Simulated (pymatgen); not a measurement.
# X-ray powder lines of BaTiO₃

BaTiO₃ is cubic, space group Pm3̄m (No. 221). The X-ray powder pattern was calculated from the crystal structure from 10° to 90° for Cu Kα radiation (1.5418 Å) (kinematic theory, neutral, spherical atoms, the atoms at rest). Lines under 2 % of the strongest are left out.

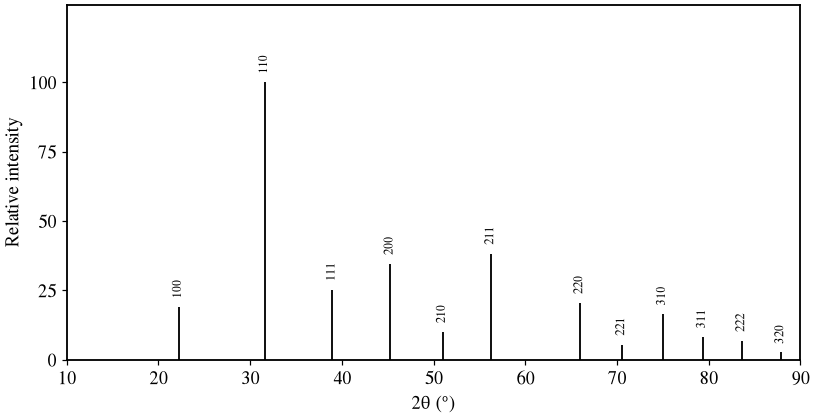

## Questions

1. What d belongs to the highest line, at 2θ = 31.59°?
2. Where would the line at 45.27° stand with Mo Kα radiation (0.71073 Å)?
3. The line at 45.27° is (200). How long is the edge of the cubic cell?

## Answers

1. d = λ / (2 sin θ) = 1.5418 / (2 × sin 15.790°) = 2.833 Å; the planes are (110).
2. The spacing stays at 2.003 Å, so sin θ = 0.71073 / (2 × 2.003) = 0.1774 and 2θ = 20.4°.
3. a = d√4 = 2.003 × 2.000 = 4.01 Å.

Cost of the run (pymatgen, X-ray powder pattern, BaTiO3): 7.1 s of wall time on 1 thread of Arm Neoverse N1, shared host.
